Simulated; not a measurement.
# Al₂H₂ (singlet): one geometry, many settings at distance Al1–H3 = 1.950 Å

What do other methods and options give for Al₂H₂ (singlet) at this geometry, and how long do they take?

Computed with an electronic-structure code, Gaussian basis. Level: the settings change from run to run.

9 further runs of the same task are left out: 8 that didn't finish, 1 set aside as unsound or not needed.

## 1. What is computed

The geometry derives from a PBE0/def2-TZVP stationary point (not a proven minimum). One bond is set to the value named and the two fragments are kept rigid.

4 atoms, charge 0, spin multiplicity 1.

Atoms are counted from 1 here; the program's logs count them from 0.

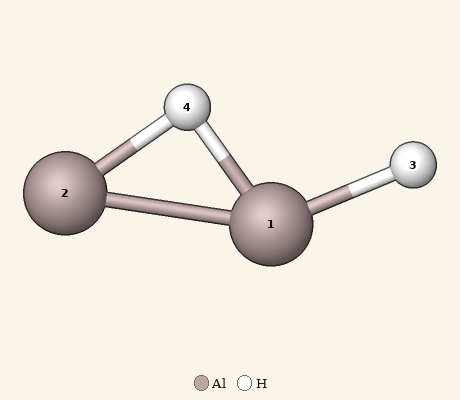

The structure; aluminium light grey, hydrogen white; atoms are numbered from 1 in the order of the file.

## 2. CASSCF(8,6)/6-31G

The input, in.yaml:

```yaml
crystal:
  periodic: [false, false, false]
  atoms:
    - {symbol: Al, position_ang: [0.000000, 0.095389, 1.259469]}
    - {symbol: Al, position_ang: [0.000000, -0.016400, -1.372156]}
    - {symbol: H, position_ang: [0.000000, -0.846286, 2.967025]}
    - {symbol: H, position_ang: [0.000000, -1.268185, 0.049505]}
basis:
  gaussian: {orbitals: 6-31G}
correlation: {active_space: {window: {electrons: 8, orbitals: 6}, states: [{multiplicity: 1, weights: [1, 1, 0.5, 1]}, {multiplicity: 3, weights: [1]}], root: 3}}
output: {forces: true}
```

Command:

```console
> dft run in.yaml --threads 1 --pin off --events-out ev --progress --plain --max-ram 2393MiB
```

What it wrote:

```text
Functional definition: HF
  name "HF"
  cite "Fock, Z. Phys. 61, 126 (1930) doi:10.1007/BF01340294"
  parent pbe
  exchange = exact_x
  correlation = 0
620 factors; integrals over basis functions are off by at most 1.8e-7 eV
mean field evaluation 1: about -13192.7688 eV, gradient 8.0e0 eV
mean field evaluation 2: about -13192.7709 eV, gradient 8.0e0 eV
mean field evaluation 4: about -13193.4059 eV, gradient 8.1e-1 eV
mean field evaluation 8: about -13193.4169 eV, gradient 1.0e-3 eV
mean field -13193.41694441 eV, -484.8491298879 hartree, gradient 3.9e-6 eV, S^2 0.000000; 0 other end points of the search recorded, 0 dependent functions left out
reference -13193.41694441 eV, -484.8491298879 hartree; 14, 14 occupied and 16, 16 virtual orbitals, 620 factors
state -13194.06451649 eV, -484.8729277227 hartree
state -13192.26605325 eV, -484.8068354180 hartree
state -13190.43164021 eV, -484.7394219822 hartree
state -13190.21812150 eV, -484.7315753141 hartree
state -13193.06082046 eV, -484.8360425743 hartree
the calculation of the forces begins
Total energy: -13190.21812150 eV, -484.7315753141 hartree
Atom 0 at     0.000000     0.095389     1.259469 Å, force     0.000000    -2.417904    -1.009147 eV/Å
Atom 1 at     0.000000    -0.016400    -1.372156 Å, force    -0.000000     0.651284     1.670933 eV/Å
Atom 2 at     0.000000    -0.846286     2.967025 Å, force    -0.000000     1.344178    -1.529794 eV/Å
Atom 3 at     0.000000    -1.268185     0.049505 Å, force     0.000000     0.422442     0.868008 eV/Å
Dipole moment:    -0.000000     0.058628     0.025949 e Å
```

Run time: 2.8 s. Hardware: 1 thread of Arm Neoverse V1, shared host.

From the report: 225 determinants; active occupations (of the averaged states) 1.99, 1.93, 1.85, 1.15, 1.00, 0.07.

## 3. FCI states/STO-3G

The input, in.yaml:

```yaml
crystal:
  periodic: [false, false, false]
  atoms:
    - {symbol: Al, position_ang: [0.000000, 0.095389, 1.259469]}
    - {symbol: Al, position_ang: [0.000000, -0.016400, -1.372156]}
    - {symbol: H, position_ang: [0.000000, -0.846286, 2.967025]}
    - {symbol: H, position_ang: [0.000000, -1.268185, 0.049505]}
basis:
  gaussian: {orbitals: STO-3G}
correlation: {active_space: {window: {electrons: 8, orbitals: 10}, states: [{multiplicity: 1, weights: [1, 1, 1, 1]}, {multiplicity: 3, weights: [1, 1, 1]}], fixed_orbitals: true}}
```

The command is unchanged.

What it wrote:

```text
Functional definition: HF
  name "HF"
  cite "Fock, Z. Phys. 61, 126 (1930) doi:10.1007/BF01340294"
  parent pbe
  exchange = exact_x
  correlation = 0
326 factors; integrals over basis functions are off by at most 2.9e-8 eV
mean field evaluation 1: about -13031.1135 eV, gradient 1.6e1 eV
mean field evaluation 2: about -13031.1376 eV, gradient 1.6e1 eV
mean field evaluation 4: about -13033.2675 eV, gradient 1.1e0 eV
mean field evaluation 8: about -13033.2768 eV, gradient 3.7e-2 eV
mean field -13033.27683756 eV, -478.9640895078 hartree, gradient 1.5e-6 eV, S^2 0.000000; 0 other end points of the search recorded, 0 dependent functions left out
reference -13033.27683756 eV, -478.9640895078 hartree; 14, 14 occupied and 6, 6 virtual orbitals, 326 factors
state -13036.08541356 eV, -479.0673027723 hartree
state -13032.48611001 eV, -478.9350308065 hartree
state -13030.79865536 eV, -478.8730179918 hartree
state -13030.63205234 eV, -478.8668954438 hartree
state -13033.35927416 eV, -478.9671189971 hartree
state -13032.52930088 eV, -478.9366180418 hartree
state -13032.16986312 eV, -478.9234089478 hartree
Total energy: -13032.58009563 eV, -478.9384847144 hartree
```

Wall time 2.5 s (1 thread of Arm Neoverse V1, shared host).

## 4. MRCISD+Q(relaxed)(2,2)/6-31G

The input, in.yaml:

```yaml
crystal:
  periodic: [false, false, false]
  atoms:
    - {symbol: Al, position_ang: [0.000000, 0.095389, 1.259469]}
    - {symbol: Al, position_ang: [0.000000, -0.016400, -1.372156]}
    - {symbol: H, position_ang: [0.000000, -0.846286, 2.967025]}
    - {symbol: H, position_ang: [0.000000, -1.268185, 0.049505]}
basis:
  gaussian: {orbitals: 6-31G}
correlation: {method: fic_mrcisd_q_relaxed, electrons: outside_noble_gas, active_space: {window: {electrons: 2, orbitals: 2}}}
```

The command is unchanged.

What it wrote:

```text
Functional definition: HF
  name "HF"
  cite "Fock, Z. Phys. 61, 126 (1930) doi:10.1007/BF01340294"
  parent pbe
  exchange = exact_x
  correlation = 0
340 factors; integrals over basis functions are off by at most 1.4e-4 eV
mean field evaluation 1: about -13192.7690 eV, gradient 8.0e0 eV
mean field evaluation 2: about -13192.7709 eV, gradient 8.0e0 eV
mean field evaluation 4: about -13193.4058 eV, gradient 8.1e-1 eV
mean field evaluation 8: about -13193.4169 eV, gradient 9.9e-4 eV
mean field -13193.41688767 eV, -484.8491278027 hartree, gradient 3.0e-6 eV, S^2 0.000000; 0 other end points of the search recorded, 0 dependent functions left out; unrestricted orbitals would lower it
reference -13193.41688767 eV, -484.8491278027 hartree; 14, 14 occupied and 16, 16 virtual orbitals, 340 factors
state -13193.96550958 eV, -484.8692892861 hartree
contracted CI cycle   1: correlation 0.00000000 eV, 0.0000000000 hartree, residual 7.60e0 eV
contracted CI cycle   2: correlation -2.02251296 eV, -0.0743259803 hartree, residual 1.67e0 eV
contracted CI cycle   3: correlation -2.13467345 eV, -0.0784478022 hartree, residual 6.74e-1 eV
contracted CI cycle   4: correlation -2.14963187 eV, -0.0789975142 hartree, residual 3.09e-1 eV
contracted CI cycle   5: correlation -2.15304498 eV, -0.0791229436 hartree, residual 1.57e-1 eV
contracted CI cycle   6: correlation -2.15390944 eV, -0.0791547119 hartree, residual 7.04e-2 eV
contracted CI cycle   7: correlation -2.15411174 eV, -0.0791621464 hartree, residual 3.41e-2 eV
contracted CI cycle   8: correlation -2.15415170 eV, -0.0791636150 hartree, residual 1.53e-2 eV
contracted CI cycle   9: correlation -2.15415898 eV, -0.0791638824 hartree, residual 6.80e-3 eV
contracted CI cycle  10: correlation -2.15416046 eV, -0.0791639367 hartree, residual 2.85e-3 eV
contracted CI cycle  11: correlation -2.15416073 eV, -0.0791639467 hartree, residual 1.20e-3 eV
state -13193.96550958 eV, -484.8692892861 hartree; corrected -13196.35637685 eV, -484.9571520378 hartree
state -13193.65249070 eV, -484.8577860545 hartree
contracted CI cycle   1: correlation 0.00000000 eV, 0.0000000000 hartree, residual 8.35e0 eV
contracted CI cycle   2: correlation -2.26084109 eV, -0.0830843777 hartree, residual 1.79e0 eV
contracted CI cycle   3: correlation -2.39563245 eV, -0.0880378689 hartree, residual 6.64e-1 eV
contracted CI cycle   4: correlation -2.41257512 eV, -0.0886605002 hartree, residual 2.88e-1 eV
contracted CI cycle   5: correlation -2.41646583 eV, -0.0888034812 hartree, residual 1.27e-1 eV
contracted CI cycle   6: correlation -2.41715313 eV, -0.0888287391 hartree, residual 5.16e-2 eV
contracted CI cycle   7: correlation -2.41726729 eV, -0.0888329342 hartree, residual 2.09e-2 eV
contracted CI cycle   8: correlation -2.41728482 eV, -0.0888335787 hartree, residual 7.77e-3 eV
contracted CI cycle   9: correlation -2.41728732 eV, -0.0888336704 hartree, residual 2.91e-3 eV
contracted CI cycle  10: correlation -2.41728763 eV, -0.0888336819 hartree, residual 1.09e-3 eV
state -13193.65249070 eV, -484.8577860545 hartree; corrected -13196.35174122 eV, -484.9569816814 hartree
state -13193.96550958 eV, -484.8692892861 hartree; corrected -13196.35637685 eV, -484.9571520378 hartree
Total energy: -13196.35637685 eV, -484.9571520378 hartree
```

It took 0.93 s on 1 thread of Arm Neoverse V1, shared host.

From the report: 4 determinants; active occupations 1.95, 0.05.

## 5. CCSD on UHF/6-31G

in.yaml, as its differences from that of step 4:

```diff
@@ -9,2 +9,3 @@
   gaussian: {orbitals: 6-31G}
-correlation: {method: fic_mrcisd_q_relaxed, electrons: outside_noble_gas, active_space: {window: {electrons: 2, orbitals: 2}}}
+magnetization: {spin_polarized: true, initial_magnetization: 0}
+correlation: {method: ccsd, electrons: outside_noble_gas, diis_vectors: 1}
```

Same command.

What it wrote:

```text
Functional definition: HF
  name "HF"
  cite "Fock, Z. Phys. 61, 126 (1930) doi:10.1007/BF01340294"
  parent pbe
  exchange = exact_x
  correlation = 0
340 factors; integrals over basis functions are off by at most 1.4e-4 eV
mean field evaluation 1: about -13192.7690 eV, gradient 5.6e0 eV
mean field evaluation 2: about -13192.7709 eV, gradient 5.6e0 eV
mean field evaluation 4: about -13193.4058 eV, gradient 5.7e-1 eV
mean field evaluation 8: about -13193.4169 eV, gradient 7.7e-4 eV
mean field evaluation 16: about -13193.4322 eV, gradient 6.0e-4 eV
mean field evaluation 32: about -13193.4169 eV, gradient 2.4e-5 eV
mean field evaluation 64: about -13193.3875 eV, gradient 6.4e-1 eV
mean field evaluation 96: about -13190.5545 eV, gradient 2.8e0 eV
mean field evaluation 128: about -13190.2157 eV, gradient 4.7e-1 eV
mean field evaluation 160: about -13192.3172 eV, gradient 3.3e-3 eV
mean field evaluation 192: about -13190.6330 eV, gradient 4.5e0 eV
mean field evaluation 224: about -13190.8730 eV, gradient 1.2e-1 eV
mean field evaluation 256: about -13190.2836 eV, gradient 2.0e-4 eV
mean field -13193.43216953 eV, -484.8496894009 hartree, gradient 8.6e-6 eV, S^2 0.223445; 12 other end points of the search recorded, 0 dependent functions left out
determinant -13193.43216953 eV, -484.8496894009 hartree, with singles and doubles -13196.21159082 eV, -484.9518312490 hartree
determinant -13192.31722259 eV, -484.8087158566 hartree, with singles and doubles -13194.99619551 eV, -484.9071662955 hartree
determinant -13190.87340787 eV, -484.7556566442 hartree, with singles and doubles -13193.88701034 eV, -484.8664044924 hartree
determinant -13190.28364054 eV, -484.7339830944 hartree, with singles and doubles -13193.26866715 eV, -484.8436807990 hartree
determinant -13193.41688767 eV, -484.8491278027 hartree, with singles and doubles -13196.22658993 eV, -484.9523824563 hartree
determinant -13193.43216953 eV, -484.8496894009 hartree, with singles and doubles -13196.22309131 eV, -484.9522538844 hartree
determinant -13193.41688767 eV, -484.8491278027 hartree, with singles and doubles -13196.22604024 eV, -484.9523622554 hartree
10 core orbitals not correlated: weight in the atoms' cores, before any rotation towards them, 1.000 or more for the frozen orbitals, at most 0.000 for the correlated occupied ones
reference -13193.41688767 eV, -484.8491278027 hartree; 4, 4 occupied and 16, 16 virtual orbitals, 340 factors
second order -1.92198297 eV of doubles, -0.00000000 eV of singles
cycle   1  -2.80914923 eV  change    3.3e-6 eV  update   4.6e-6
Total energy: -13196.22603690 eV, -484.9523621329 hartree
```

It took 1.7 s on 1 thread of Arm Neoverse V1, shared host.

From the report: ⟨S²⟩ of the determinant 0.000 (pure singlet: 0.00); correlation -2.8091 eV; T1 0.021; largest double amplitude 0.11.

## 6. CCSDTQ on RHF/STO-3G

in.yaml, as its differences from that of step 5:

```diff
@@ -8,4 +8,4 @@
 basis:
-  gaussian: {orbitals: 6-31G}
-magnetization: {spin_polarized: true, initial_magnetization: 0}
-correlation: {method: ccsd, electrons: outside_noble_gas, diis_vectors: 1}
+  gaussian: {orbitals: STO-3G, point_charges: [{charge: -1.00, position_ang: [2.853, 0.087, 0.973]}]}
+magnetization: {spin_polarized: false}
+correlation: {method: ccsdtq, electrons: outside_noble_gas, diis_vectors: 1}
```

Same command.

What it wrote:

```text
Functional definition: HF
  name "HF"
  cite "Fock, Z. Phys. 61, 126 (1930) doi:10.1007/BF01340294"
  parent pbe
  exchange = exact_x
  correlation = 0
326 factors; integrals over basis functions are off by at most 2.6e-8 eV
mean field evaluation 1: about -13031.8556 eV, gradient 1.6e1 eV
mean field evaluation 2: about -13031.8792 eV, gradient 1.6e1 eV
mean field evaluation 4: about -13034.0385 eV, gradient 1.1e0 eV
mean field evaluation 8: about -13034.0498 eV, gradient 3.8e-2 eV
mean field evaluation 16: about -13034.0446 eV, gradient 2.4e-1 eV
mean field -13034.04985554 eV, -478.9924973948 hartree, gradient 1.6e-6 eV, S^2 0.000000; 0 other end points of the search recorded, 0 dependent functions left out
10 core orbitals not correlated: weight in the atoms' cores, before any rotation towards them, 0.999 or more for the frozen orbitals, at most 0.000 for the correlated occupied ones
reference -13034.04985554 eV, -478.9924973948 hartree; 4, 4 occupied and 6, 6 virtual orbitals, 326 factors
second order -1.76033270 eV of doubles, -0.00000000 eV of singles
cycle   1  -2.26680931 eV  change   -5.1e-1 eV  update   9.3e-2
cycle   2  -2.64866800 eV  change   -3.8e-1 eV  update   4.5e-2
cycle   3  -2.67991203 eV  change   -3.1e-2 eV  update   1.9e-2
cycle   4  -2.69979937 eV  change   -2.0e-2 eV  update   9.8e-3
cycle   5  -2.70927197 eV  change   -9.5e-3 eV  update   6.2e-3
cycle   6  -2.72219484 eV  change   -1.3e-2 eV  update   3.9e-3
cycle   7  -2.72536784 eV  change   -3.2e-3 eV  update   2.4e-3
cycle   8  -2.72684216 eV  change   -1.5e-3 eV  update   1.5e-3
cycle   9  -2.72754292 eV  change   -7.0e-4 eV  update   9.3e-4
cycle  10  -2.72858730 eV  change   -1.0e-3 eV  update   5.9e-4
cycle  11  -2.72890637 eV  change   -3.2e-4 eV  update   4.4e-4
cycle  12  -2.72907021 eV  change   -1.6e-4 eV  update   3.6e-4
cycle  13  -2.72920522 eV  change   -1.4e-4 eV  update   2.1e-4
cycle  14  -2.72934158 eV  change   -1.4e-4 eV  update   1.3e-4
cycle  15  -2.72940246 eV  change   -6.1e-5 eV  update   1.1e-4
cycle  16  -2.72943318 eV  change   -3.1e-5 eV  update   9.5e-5
cycle  17  -2.72946622 eV  change   -3.3e-5 eV  update   4.9e-5
cycle  18  -2.72949945 eV  change   -3.3e-5 eV  update   3.3e-5
cycle  19  -2.72950930 eV  change   -9.8e-6 eV  update   3.1e-5
cycle  20  -2.72951837 eV  change   -9.1e-6 eV  update   2.3e-5
cycle  21  -2.72952691 eV  change   -8.5e-6 eV  update   1.2e-5
cycle  22  -2.72953456 eV  change   -7.7e-6 eV  update   9.0e-6
cycle  23  -2.72953640 eV  change   -1.8e-6 eV  update   8.6e-6
cycle  24  -2.72953893 eV  change   -2.5e-6 eV  update   5.5e-6
cycle  25  -2.72954126 eV  change   -2.3e-6 eV  update   3.0e-6
cycle  26  -2.72954284 eV  change   -1.6e-6 eV  update   2.5e-6
cycle  27  -2.72954336 eV  change   -5.2e-7 eV  update   2.3e-6
cycle  28  -2.72954402 eV  change   -6.7e-7 eV  update   1.3e-6
cycle  29  -2.72954469 eV  change   -6.7e-7 eV  update   8.0e-7
cycle  30  -2.72954499 eV  change   -3.0e-7 eV  update   7.1e-7
cycle  31  -2.72954513 eV  change   -1.3e-7 eV  update   6.0e-7
Total energy: -13036.77940066 eV, -479.0928063280 hartree
```

It took 1.1 s on 1 thread of Arm Neoverse V1, shared host.

From the report: correlation -2.7295 eV; T1 0.025; largest double amplitude 0.11.

[end of part 1 of 2]
